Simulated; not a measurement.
## Is Sc6FeTe2 (P-62m) a stable metal?

The plan: relax Sc6FeTe2 (P-62m), check its phonons, and, if the lattice is stable, compute its Eliashberg function and ρ(T).

Calculated with an electronic-structure code; DFT PBEsol, scalar-relativistic, plane waves, PAW; PAW set soft_1.

**1. Starting point**

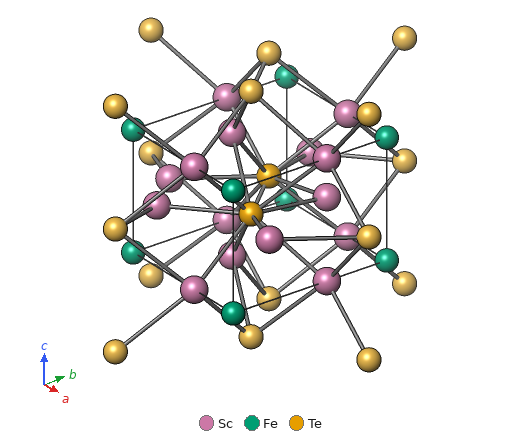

The cell as given, slightly off an axis (scandium pink, iron teal, tellurium orange). Some periodic images of atoms are drawn too.

**2. Relaxing cell and atoms**

The structure is brought to rest under this functional.

File input.yaml:

```yaml
crystal:
  lattice:
    - [7.7316354258, 0.0, 0.0]
    - [-3.8658177129, 6.6957926915, 0.0]
    - [0.0, 0.0, 3.84818603]
  atoms:
    - { symbol: Sc, position: [0.23631497, 0.0, 0.5] }
    - { symbol: Sc, position: [0.76368503, 0.76368503, 0.5] }
    - { symbol: Sc, position: [0.0, 0.23631497, 0.5] }
    - { symbol: Sc, position: [0.61003693, 0.0, 0.0] }
    - { symbol: Sc, position: [0.38996307, 0.38996307, 0.0] }
    - { symbol: Sc, position: [0.0, 0.61003693, 0.0] }
    - { symbol: Fe, position: [0.0, 0.0, 0.0], spin: 1.12 }
    - { symbol: Te, position: [0.33333333, 0.66666667, 0.5] }
    - { symbol: Te, position: [0.66666667, 0.33333333, 0.5] }
kpoints:
  mp_grid: { grid: [6, 6, 6] }
hamiltonian:
  xc: pbesol
  pseudopotentials: { kind: paw, paw: { folder: soft_1 }, xc_functional: pbe }
scf:
  occupations: { method: gaussian, width: 0.1 }
output:
  forces: true
  stress: true
  eigenvalues: true
  populations: true
magnetization:
  spin_polarized: true
relax:
  adjacent_minimum: "off"
  f_tol: 0.005
  max_steps: 80
  cell: { stress_tol: 0.05 }
```

Launch:

```bash
dft run input.yaml --threads 8 --pin off --max-ram 20480MiB --backend cpu --events-out ev --progress --plain --runs-dir out
```

Numbers of over 12 decimals in the logs are rounded to 6 here.

The log of the run:

```text
Engine: dft, aarch64-unknown-linux-gnu
Pseudopotentials: kind: paw
Pseudopotential: Sc, paw, valence charge 11, recommended cutoff 420 eV (normal), soft_1/Sc.paw
Pseudopotential: Fe, paw, valence charge 16, recommended cutoff 420 eV (normal), soft_1/Fe.paw
Pseudopotential: Te, paw, valence charge 16, recommended cutoff 420 eV (normal), soft_1/Te.paw
Functional definition: PBEsol
  exchange = pbesol_x
  correlation = pbesol_c
Crystal: 9 atoms, lattice volume = 199.218 Å³
Basis set: ecut = 420 eV, 3955 PW (Γ), exchange–correlation on 108×108×54 points (8 copies of the dense FFT grid, shifted against one another)
Bands: 70, of which v1, the nominal top of the filled ones, is band 57 counted from 1 (56 counted from 0)
Symmetry: 12 space group operations
Space group: P-62m (ITA 189), of the structure as read, at distance tolerance 5.8e-5 Å
Magnetic group: BNS 189.221 (UNI 1451), of the structure as read, at distance tolerance 5.8e-5 Å
k-points: 28 of 216 (time reversal used)
Non-local potential: Sc, projectors of the file, l = 0: 3, l = 1: 2, l = 2: 3, l = 3: 1
Non-local potential: Fe, projectors of the file, l = 0: 3, l = 1: 2, l = 2: 3, l = 3: 1
Non-local potential: Te, projectors of the file, l = 0: 2, l = 1: 2, l = 2: 2, l = 3: 1
PAW form: soft (Blöchl's): semilocal exchange-correlation on the pseudo side does not see the compensation charge
PAW frozen core: Sc, regenerated for the run's functional, and the local potential with it (the file was generated under x = pbe(κ = 0.804, μ = 0.219515), c = pbe(β = 0.066725))
PAW frozen core: Fe, regenerated for the run's functional, and the local potential with it (the file was generated under x = pbe(κ = 0.804, μ = 0.219515), c = pbe(β = 0.066725))
PAW frozen core: Te, regenerated for the run's functional, and the local potential with it (the file was generated under x = pbe(κ = 0.804, μ = 0.219515), c = pbe(β = 0.066725))
PAW one-centre angular grid: Sc, 590 points (default); XC on 64 Gauss nodes
PAW one-centre angular grid: Fe, 590 points (default); XC on 64 Gauss nodes
PAW one-centre angular grid: Te, 590 points (default); XC on 64 Gauss nodes
Initial density: superposition of atomic densities (chi_scale 0.1, normalization cell, long waves kept (reshape's long-wave potential 0.07 eV rms))
Starting moments: Σ|m| = 1.12 μB on 1 of 9 sites
Initial wavefunctions: pseudopotential atomic-orbital guess
Functional: x = pbesol(κ = 0.804, μ = 0.123457), c = pbesol(β = 0.046)
SCF iter   1: F=—  HF=-30934.885966 eV  |F-HF|=—  |Δ(HF+E_count)|=         —  Δρ=4.33e-2 (↑4.19e-2 ↓4.33e-2)  dr2=8.89e1  dr2_m=1.30e-2  M=1.260 μB ∫|m|=1.467 μB  β_m=0.30  ethr=3.10e-3  ⟨swp⟩=6.0  Hψ=14432  notcnv=0
Mixer restart at iter 1: flushing history
preconditioner: auto → Kerker (q_TF=auto, 2.486 Å⁻¹)  [metal: Δε(μ)=0.013 eV  Ē_g=4.391 eV  σ=0.100 eV  W_gap=0.07  n_scr=56 (ndim 8)  ℏωp=16.2 eV  f_vac=0.000  D(μ)=11.51/eV (n_scr^D=98)]
spin=Collinear: Kerker preconditioning applied to the charge; magnetization (m = ρ↑ − ρ↓) channel mixes plain (no charge-response kernel on spin).
SCF iter   2: F=—  HF=-30932.502110 eV  |F-HF|=—  |Δ(HF+E_count)|=    2.38e0  Δρ=2.67e-2 (↑2.44e-2 ↓2.67e-2)  dr2=4.49e1  dr2_m=1.62e-2  M=1.400 μB ∫|m|=1.580 μB  β_m=0.50  ethr=3.10e-3  ⟨swp⟩=3.0  Hψ=8516  notcnv=0  defer=256
SCF iter   3: F=—  HF=-30927.532784 eV  |F-HF|=—  |Δ(HF+E_count)|=    4.97e0  Δρ=2.19e-2 (↑1.99e-2 ↓2.19e-2)  dr2=1.21e1  dr2_m=4.35e-3  M=1.441 μB ∫|m|=1.635 μB  β_m=0.48  ethr=3.10e-3  ⟨swp⟩=3.9  Hψ=8707  notcnv=0  defer=266
SCF iter   4: F=—  HF=-30922.885003 eV  |F-HF|=—  |Δ(HF+E_count)|=    4.65e0  Δρ=2.98e-2 (↑2.98e-2 ↓2.69e-2)  dr2=6.27e0  dr2_m=1.45e-2  M=1.112 μB ∫|m|=1.670 μB  β_m=0.38  ethr=3.10e-3  ⟨swp⟩=4.3  Hψ=8859  notcnv=0  defer=278
SCF iter   5: F=—  HF=-30925.820495 eV  |F-HF|=—  |Δ(HF+E_count)|=    2.94e0  Δρ=7.74e-3 (↑7.74e-3 ↓5.93e-3)  dr2=4.21e-1  dr2_m=7.23e-3  M=1.064 μB ∫|m|=1.536 μB  β_m=0.64  ethr=3.10e-3  ⟨swp⟩=2.8  Hψ=5419  notcnv=0  defer=258
SCF iter   6: F=—  HF=-30926.082708 eV  |F-HF|=—  |Δ(HF+E_count)|=   2.62e-1  Δρ=5.72e-3 (↑5.56e-3 ↓5.72e-3)  dr2=3.60e-1  dr2_m=1.29e-3  M=0.799 μB ∫|m|=1.393 μB  β_m=0.67  ethr=3.69e-4  ⟨swp⟩=2.1  Hψ=5089  notcnv=0  defer=260
SCF iter   7: F=—  HF=-30926.184233 eV  |F-HF|=—  |Δ(HF+E_count)|=         —  Δρ=2.79e-3 (↑1.10e-3 ↓2.79e-3)  dr2=5.07e-2  dr2_m=2.04e-3  M=0.713 μB ∫|m|=1.358 μB  β_m=0.67  ethr=3.16e-4  ⟨swp⟩=2.1  Hψ=5000  notcnv=0  defer=261
Mixer restart at iter 7: flushing history
SCF iter   8: F=—  HF=-30926.188948 eV  |F-HF|=—  |Δ(HF+E_count)|=   4.72e-3  Δρ=4.67e-3 (↑4.67e-3 ↓1.44e-3)  dr2=4.22e-2  dr2_m=7.04e-3  M=0.731 μB ∫|m|=1.407 μB  β_m=0.43  ethr=4.45e-5  ⟨swp⟩=2.7  Hψ=8222  notcnv=0  defer=245
SCF iter   9: F=—  HF=-30926.188026 eV  |F-HF|=—  |Δ(HF+E_count)|=   9.22e-4  Δρ=1.23e-3 (↑1.23e-3 ↓9.58e-4)  dr2=2.77e-3  dr2_m=1.62e-3  M=0.698 μB ∫|m|=1.385 μB  β_m=0.58  ethr=3.70e-5  ⟨swp⟩=2.0  Hψ=7548  notcnv=0  defer=242
SCF iter  10: F=—  HF=-30926.187763 eV  |F-HF|=—  |Δ(HF+E_count)|=   2.62e-4  Δρ=9.97e-4 (↑9.97e-4 ↓3.21e-4)  dr2=3.08e-3  dr2_m=2.82e-4  M=0.660 μB ∫|m|=1.400 μB  β_m=0.66  ethr=2.43e-6  ⟨swp⟩=2.1  Hψ=7146  notcnv=0  defer=242
SCF iter  11: F=—  HF=-30926.188435 eV  |F-HF|=—  |Δ(HF+E_count)|=   6.72e-4  Δρ=3.78e-4 (↑3.78e-4 ↓1.55e-4)  dr2=3.59e-4  dr2_m=9.80e-5  M=0.639 μB ∫|m|=1.406 μB  β_m=0.75  ethr=2.43e-6  ⟨swp⟩=2.0  Hψ=4546  notcnv=0  defer=243
SCF iter  12: F=—  HF=-30926.188491 eV  |F-HF|=—  |Δ(HF+E_count)|=   5.58e-5  Δρ=1.53e-4 (↑1.10e-4 ↓1.53e-4)  dr2=3.94e-5  dr2_m=2.73e-5  M=0.622 μB ∫|m|=1.414 μB  β_m=0.87  ethr=3.15e-7  ⟨swp⟩=2.0  Hψ=4755  notcnv=0  defer=243
SCF iter  13: F=—  HF=-30926.188512 eV  |F-HF|=—  |Δ(HF+E_count)|=   2.09e-5  Δρ=2.32e-4 (↑4.60e-5 ↓2.32e-4)  dr2=9.63e-5  dr2_m=3.26e-5  M=0.614 μB ∫|m|=1.427 μB  β_m=0.87  ethr=3.46e-8  ⟨swp⟩=2.5  Hψ=6572  notcnv=0  defer=243
SCF iter  14: F=—  HF=-30926.188551 eV  |F-HF|=—  |Δ(HF+E_count)|=   3.95e-5  Δρ=2.32e-4 (↑2.32e-4 ↓8.73e-5)  dr2=6.79e-5  dr2_m=4.33e-5  M=0.612 μB ∫|m|=1.453 μB  β_m=0.45  ethr=3.46e-8  ⟨swp⟩=2.6  Hψ=7549  notcnv=0  defer=243
SCF iter  15: F=—  HF=-30926.188552 eV  |F-HF|=—  |Δ(HF+E_count)|=   9.39e-7  Δρ=9.20e-5 (↑9.20e-5 ↓4.37e-5)  dr2=2.04e-5  dr2_m=6.56e-6  M=0.617 μB ∫|m|=1.468 μB  β_m=0.81  ethr=3.46e-8  ⟨swp⟩=2.1  Hψ=5911  notcnv=0  defer=243
SCF iter  16: F=—  HF=-30926.188558 eV  |F-HF|=—  |Δ(HF+E_count)|=   6.12e-6  Δρ=4.41e-5 (↑2.58e-5 ↓4.41e-5)  dr2=1.16e-6  dr2_m=2.12e-6  M=0.629 μB ∫|m|=1.481 μB  β_m=0.90  ethr=1.79e-8  ⟨swp⟩=2.1  Hψ=6029  notcnv=0  defer=243
[...]
SCF iter   4: F=—  HF=-30926.401322 eV  |F-HF|=—  |Δ(HF+E_count)|=   5.98e-7  Δρ=5.09e-6 (↑4.72e-6 ↓5.09e-6)  dr2=2.15e-7  dr2_m=7.12e-11  M=0.000 μB ∫|m|=0.000 μB  β_m=0.56  ethr=4.80e-10  ⟨swp⟩=2.0  Hψ=4636  notcnv=0
SCF iter   5: F=—  HF=-30926.401323 eV  |F-HF|=—  |Δ(HF+E_count)|=   9.04e-7  Δρ=5.90e-6 (↑5.55e-6 ↓5.90e-6)  dr2=3.44e-7  dr2_m=5.48e-11  M=0.000 μB ∫|m|=0.000 μB  β_m=0.78  ethr=1.89e-10  ⟨swp⟩=2.0  Hψ=4585  notcnv=0
SCF iter   6: F=—  HF=-30926.401323 eV  |F-HF|=—  |Δ(HF+E_count)|=   5.53e-7  Δρ=6.33e-6 (↑6.00e-6 ↓6.33e-6)  dr2=4.14e-7  dr2_m=4.73e-11  M=0.000 μB ∫|m|=0.000 μB  β_m=0.89  ethr=1.89e-10  ⟨swp⟩=2.0  Hψ=4522  notcnv=0
SCF iter   7: F=—  HF=-30926.401325 eV  |F-HF|=—  |Δ(HF+E_count)|=   1.20e-6  Δρ=3.30e-6 (↑3.08e-6 ↓3.30e-6)  dr2=1.09e-7  dr2_m=2.16e-11  M=0.000 μB ∫|m|=0.000 μB  β_m=0.79  ethr=1.89e-10  ⟨swp⟩=2.2  Hψ=7157  notcnv=0
SCF iter   8: F=—  HF=-30926.401325 eV  |F-HF|=—  |Δ(HF+E_count)|=   2.14e-7  Δρ=6.51e-7 (↑5.39e-7 ↓6.51e-7)  dr2=3.33e-9  dr2_m=6.98e-12  M=0.000 μB ∫|m|=0.000 μB  β_m=0.76  ethr=9.55e-11  ⟨swp⟩=2.1  Hψ=7198  notcnv=0
SCF iter   9: F=—  HF=-30926.401325 eV  |F-HF|=—  |Δ(HF+E_count)|=   6.28e-9  Δρ=1.78e-7 (↑1.78e-7 ↓8.51e-8)  dr2=2.11e-10  dr2_m=4.61e-12  M=0.000 μB ∫|m|=0.000 μB  β_m=0.88  ethr=2.92e-12  ⟨swp⟩=3.0  Hψ=7788  notcnv=0
SCF iter  10: F=—  HF=-30926.401325 eV  |F-HF|=—  |Δ(HF+E_count)|=  7.24e-10  Δρ=1.15e-7 (↑1.15e-7 ↓2.31e-8)  dr2=2.39e-11  dr2_m=7.42e-12  M=0.000 μB ∫|m|=0.000 μB  β_m=0.94  ethr=1.00e-12  ⟨swp⟩=2.0  Hψ=4618  notcnv=0
SCF iter  11: F=—  HF=-30926.401325 eV  |F-HF|=—  |Δ(HF+E_count)|=  2.18e-11  Δρ=4.17e-8 (↑3.05e-8 ↓4.17e-8)  dr2=5.08e-12  dr2_m=1.95e-12  M=0.000 μB ∫|m|=0.000 μB  β_m=0.97  ethr=1.00e-12  ⟨swp⟩=2.0  Hψ=4568  notcnv=0
SCF iter  12: F=-30926.401325 eV  HF=-30926.401325 eV  |F-HF|=7.28e-12  |Δ(HF+E_count)|=  4.00e-11  Δρ=3.01e-8 (↑3.01e-8 ↓2.61e-8)  dr2=1.16e-11  dr2_m=5.28e-13  M=0.000 μB ∫|m|=0.000 μB  ethr=1.00e-12  ⟨swp⟩=2.7  Hψ=11461  notcnv=0
the starting moments were not kept: the SCF closed with an absolute magnetisation of 1.0e-5 μB, where they sum to 1.12 μB in size (1 site). That is at most 0.1 of that sum. Measured as dr2_m measures the in/out step, that magnetisation stands 6.4e-11 eV from none, at or under the dr2_threshold of 9.0e-11 eV: it is no larger than a step whose dr2_m would equal this threshold.
SCF 7 converged in 12 iterations: F = -30926.401325 eV  dr2 = 1.16e-11
relax step   7: F+E_penalty+E_count = -30926.40132480 eV  Δ(F+E_penalty+E_count) = +1.487e-3 eV  max|allowed force component| = 1.834e-3 eV/Å  Δτ_max = 0.0000 Å  P = +0.009 GPa  Ω = 187.579 Å³  stress off target by 1.77e-2 GPa  SCF on the basis re-selected at this cell (its energy is not comparable with the rows above)  (12 SCF iters)
basis re-selected at this cell: Δ(F+E_penalty+E_count) = +1.487e-3 eV, ΔP = +0.002 GPa vs the last step (what re-selecting the basis moved, of the pressure what is left beyond the Pulay correction that the steps carried, after the strain that the cell walked since its last selection, with what the two solves' SCF thresholds leave and, on support functions, any second-order correction that the steps lacked; it is no measure of the basis error at this ecutwfc). The dense FFT grid was sized anew with the basis: this SCF ran on 54×54×25 points, the steps before it on 54×54×27, so part of this shift can come from that change (see relax.cell in the input reference). [rest of the remark cut]
SCF converged after 12 iterations
Magnetization: 0.0000 μB (57.0000 up, 57.0000 down)
Absolute magnetization: 0.0000 μB (∫|ρ↑−ρ↓|, with the PAW one-centre terms)
Spin contamination: 0.0000 ħ² per cell (⟨S²⟩ above its minimum at these occupations)
Per-site moments (μB) at R_I (Å): [(-4.6502873066441865e-7, 1.063864), (-4.650287305792243e-7, 1.063864), (-4.650287302861517e-7, 1.063864), (-1.0892051852409651e-7, 1.210050), (-1.0892051832531135e-7, 1.210050), (-1.0892051834833837e-7, 1.210050), (6.336930527495549e-6, 1.063864), (1.695355019676865e-8, 1.234086), (1.69535501842113e-8, 1.234086)]
Free energy (F): -30926.401325 eV
Harris-Foulkes:  -30926.401325 eV  (|F-HF|=7.28e-12)
Internal energy: -30926.357804 eV  (E = F + TS)
E sigma→0 (E₀):  -30926.379564 eV
Entropy (-TS):   -0.043521 eV (-4.836 meV/atom)
Fermi energy:    12.352619 eV
--- Per-component energies (eV) ---
  E_band       = -1558.762962
  E_kinetic    = 1937.059465
  E_local      = -10580.150990  (includes V_loc(G=0)·N_el)
  E_nonlocal   = 1294.229234
  E_hartree    = 4470.581353
  E_xc         = -868.270785
  E_vxc        = -982.821537  (∫ρ·V_xc dr)
  E_paw        = -16348.491946  (= ΣΔE_a)
  E_vpaw       = -2168.241342  (= ΣTr[D̂ρ^β])
  E_aug_tail   = -0.000597  (compensation charges beyond the density's cutoff)
  E_ewald      = -10833.016513
  E_core_change = 1.702976  (= ΣΔE_core)
  E_smearing   = -0.043521  (= −TS)
  E_closure    = 0.000000  (closes the sum)
  Σ components = -30926.401325   (vs F -30926.401325, Δ=0.00e0)
--- Forces (eV/Å), atoms counted from 1 ---
  atom   1  Sc    -0.00136359    -0.00000000     0.00000000
  atom   2  Sc     0.00068179     0.00118090    -0.00000000
  atom   3  Sc     0.00068179    -0.00118090    -0.00000000
  atom   4  Sc    -0.00183381    -0.00000000     0.00000000
  atom   5  Sc     0.00091690     0.00158812     0.00000000
  atom   6  Sc     0.00091690    -0.00158812     0.00000000
  atom   7  Fe     0.00000000     0.00000000     0.00000000
  atom   8  Te    -0.00000000     0.00000000     0.00000000
  atom   9  Te    -0.00000000    -0.00000000     0.00000000
  max |Σ_I F_I| component: 1.07e-16 eV/Å
--- Stress (GPa, compression-positive) ---
        0.005147      -0.000000      -0.000000
       -0.000000       0.005147       0.000000
       -0.000000       0.000000       0.017693
  P = ⅓ Tr σ = 0.0093 GPa (0.093 kbar)
--- Band table (eV; the first three rows and the last of 56) ---
  k-point 0 ↑: bands = [... 53 lower, 11.0003, 11.2187, 12.5789, 12.5789, 13.2973, 13.3072, 13.3072, 13.4541, ... 9 higher]
  k-point 1 ↑: bands = [... 53 lower, 11.2685, 11.5552, 12.3264, 12.3264, 12.9882, 12.9882, 13.0238, 13.1992, ... 9 higher]
  k-point 2 ↑: bands = [... 53 lower, 11.9160, 11.9160, 12.0675, 12.0675, 12.4483, 12.4483, 12.4623, 12.9196, ... 9 higher]
  k-point 27 ↓: bands = [... 53 lower, 11.5903, 11.5903, 12.0295, 12.2524, 12.3177, 12.4032, 12.4032, 12.6584, ... 9 higher]
--- Relaxed structure (6 steps of the walk, 5 accepted, 1 SCFs on fresh bases) ---
  F+E_penalty+E_count = -30926.40132480 eV   max|allowed force component| = 1.834e-3 eV/Å   (the final SCF, on the basis selected at the relaxed cell)
  cell:  # Å, volume = 187.5789 Å³
    - [7.616557, 2.129379561673469e-18, 6.386733214108832e-18]
    - [-3.808278, 6.596132, -3.1933666070544157e-18]
    - [3.1788019194406844e-18, 0, 3.733670]
  atoms:
    - { symbol: Sc, position: [0.233631, -1.1694431689054275e-19, 0.500000] }
    - { symbol: Sc, position: [0.766369, 0.766369, 0.500000] }
    - { symbol: Sc, position: [2.7546898523052535e-17, 0.233631, 0.500000] }
    - { symbol: Sc, position: [0.614858, -1.1694431689054273e-19, -1.792406290083045e-19] }
    - { symbol: Sc, position: [0.385142, 0.385142, 0] }
    - { symbol: Sc, position: [5.551115123125783e-17, 0.614858, 0] }
    - { symbol: Fe, position: [-1.0209906581684018e-19, -1.1694431689054253e-19, 0] }
    - { symbol: Te, position: [0.333333, 0.666667, 0.500000] }
    - { symbol: Te, position: [0.666667, 0.333333, 0.500000] }
--- Löwdin populations: 9 sites ---
  site symbol       q [e]    m [muB]
     0     Sc     10.8125    -0.0000
     1     Sc     10.8125    -0.0000
     2     Sc     10.8125    -0.0000
     3     Sc     10.7718    -0.0000
     4     Sc     10.7718    -0.0000
     5     Sc     10.7718    -0.0000
     6     Fe     15.9270     0.0000
     7     Te     16.1325    -0.0000
     8     Te     16.1325    -0.0000
  spilling = 0.009256 (of n_electrons = 114.000000)
```

It took 2.7 min on 8 threads of Arm Neoverse V1, shared host; peak memory 1.3 GiB.

Step by step:

```csv
step,energy less that of the first step (eV),largest force component (eV/Å),pressure (GPa),volume (Å³)
1,0.0000,0.4061,-4.45,199.22
2,-0.1488,0.2256,3.23,181.12
3,-0.2127,0.0668,-0.38,188.32
4,-0.2115,0.1001,-0.01,187.94
5,-0.2142,0.0021,-0.02,187.65
6,-0.2143,0.0018,0.01,187.58
7*,-0.2128,0.0018,0.01,187.58
```

Relaxation steps marked * repeat the geometry before them on a plane-wave basis chosen anew for their cell, so energy and pressure can jump there. Relaxation step 4 was tried and not accepted.

The run keeps the 12 symmetry operations that it works with, so distortions that break them were not tested.

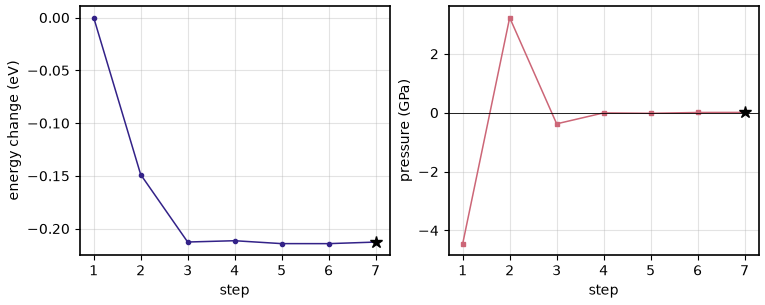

Energy and pressure along the relaxation. Stars mark steps on a basis chosen anew.

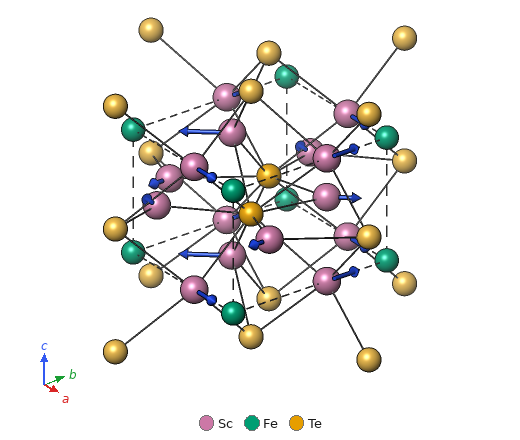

Displacements in the relaxation, exaggerated, measured against the changing cell; the longest in the cell stands for 0.04 Å. Some periodic images of atoms are drawn too.

```
conventional cell, symmetrised  before  after  change
                         a (Å)   7.732  7.617  -1.5 %
                         b (Å)   7.732  7.617  -1.5 %
                         c (Å)   3.848  3.734  -3.0 %
              volume (Å³/atom)   22.14  20.84  -5.8 %
```

The atoms that moved most (Å, as changes of fractional coordinates times the final cell):

```
atom      dx      dy     dz  length
 Sc6  -0.018   0.032  0.000   0.037
 Sc4   0.037   0.000  0.000   0.037
 Sc5  -0.018  -0.032  0.000   0.037
 Sc2   0.010   0.018  0.000   0.020
 Sc1  -0.020   0.000  0.000   0.020
 Sc3   0.010  -0.018  0.000   0.020
```

This step gave:

```
pressure          : 0.009329 GPa
volume per atom   : 20.84 Å³/atom
metallic on mesh  : yes
gap on the k-mesh : 0 eV
```

The largest force is now 0.0018 eV/Å and the largest stress component 0.018 GPa.

**3. Relaxing tightly for phonons**

Phonons are second derivatives about the minimum, so the remaining forces must be small: the thresholds are tightened.

File input.yaml:

```yaml
crystal:
  lattice:
    - [7.6165569498, 0.0, 0.0]
    - [-3.8082784749, 6.5961318079, 0.0]
    - [0.0, 0.0, 3.7336702225]
  atoms:
    - { symbol: Sc, position: [0.2336310713, 0.0, 0.5] }
    - { symbol: Sc, position: [0.7663689287, 0.7663689287, 0.5] }
    - { symbol: Sc, position: [0.0, 0.2336310713, 0.5] }
    - { symbol: Sc, position: [0.614858208, 0.0, 0.0] }
    - { symbol: Sc, position: [0.385141792, 0.385141792, 0.0] }
    - { symbol: Sc, position: [0.0, 0.614858208, 0.0] }
    - { symbol: Fe, position: [0.0, 0.0, 0.0] }
    - { symbol: Te, position: [0.3333333333, 0.6666666667, 0.5] }
    - { symbol: Te, position: [0.6666666667, 0.3333333333, 0.5] }
kpoints:
  mp_grid: { grid: [4, 4, 8] }
hamiltonian:
  xc: pbesol
  pseudopotentials: { kind: paw, paw: { folder: soft_1 }, xc_functional: pbe }
scf:
  occupations: { method: methfessel_paxton, width: 0.2 }
output:
  forces: true
  stress: true
  eigenvalues: true
relax:
  adjacent_minimum: "off"
  f_tol: 0.001
  max_steps: 60
  cell: { stress_tol: 0.01 }
```

The log of the run:

```text
[the first part of the log is left out]
  atom   4  Sc    -0.00074712     0.00000000     0.00000000
  atom   5  Sc     0.00037356     0.00064702     0.00000000
  atom   6  Sc     0.00037356    -0.00064702     0.00000000
  atom   7  Fe    -0.00000000    -0.00000000     0.00000000
  atom   8  Te    -0.00000000     0.00000000     0.00000000
  atom   9  Te     0.00000000     0.00000000     0.00000000
  max |Σ_I F_I| component: 1.51e-16 eV/Å
--- Stress (GPa, compression-positive) ---
        0.003076      -0.000000       0.000000
[...]
cell:  # Å, volume = 187.5698 Å³
    - [7.613986, 0.0, 0.0]
    - [-3.806993, 6.593905, 0.0]
    - [0.0, 0.0, 3.736011]
  atoms:
    - { symbol: Sc, position: [0.233305, 0, 0.5] }
    - { symbol: Sc, position: [0.766695, 0.766695, 0.5] }
    - { symbol: Sc, position: [2.7755575615628914e-17, 0.233305, 0.5] }
    - { symbol: Sc, position: [0.614605, 0, 0.0] }
    - { symbol: Sc, position: [0.385395, 0.385395, 0.0] }
    - { symbol: Sc, position: [1.1102230246251565e-16, 0.614605, 0.0] }
    - { symbol: Fe, position: [0, 0, 0.0] }
    - { symbol: Te, position: [0.333333, 0.666667, 0.5] }
    - { symbol: Te, position: [0.666667, 0.333333, 0.5] }
[key lines of the parts left out:]
P = ⅓ Tr σ = 0.0007 GPa (0.007 kbar)
```

It took 22 s on 8 threads; peak memory 0.98 GiB.

Little changed from the start: no atom moved by 0.005 Å and no cell edge by 0.1 %.

This step gave:

| Item | Value |
| --- | --- |
| pressure | 6.79e-4 GPa |

The largest force is now 7.5e-4 eV/Å and the largest stress component 0.0041 GPa, small enough for phonons.

(Continued in part 2 of 3.)

[Logs are printed without paths, hosts, clocks, repeated set-up lines and the standing remarks that a program may print on its own settings, such as how far it seeks lower states.]

[Hosts, paths, dates, database ids (printed as entryN), source tags and the programs' standing remarks are cut or masked in the printed files.]
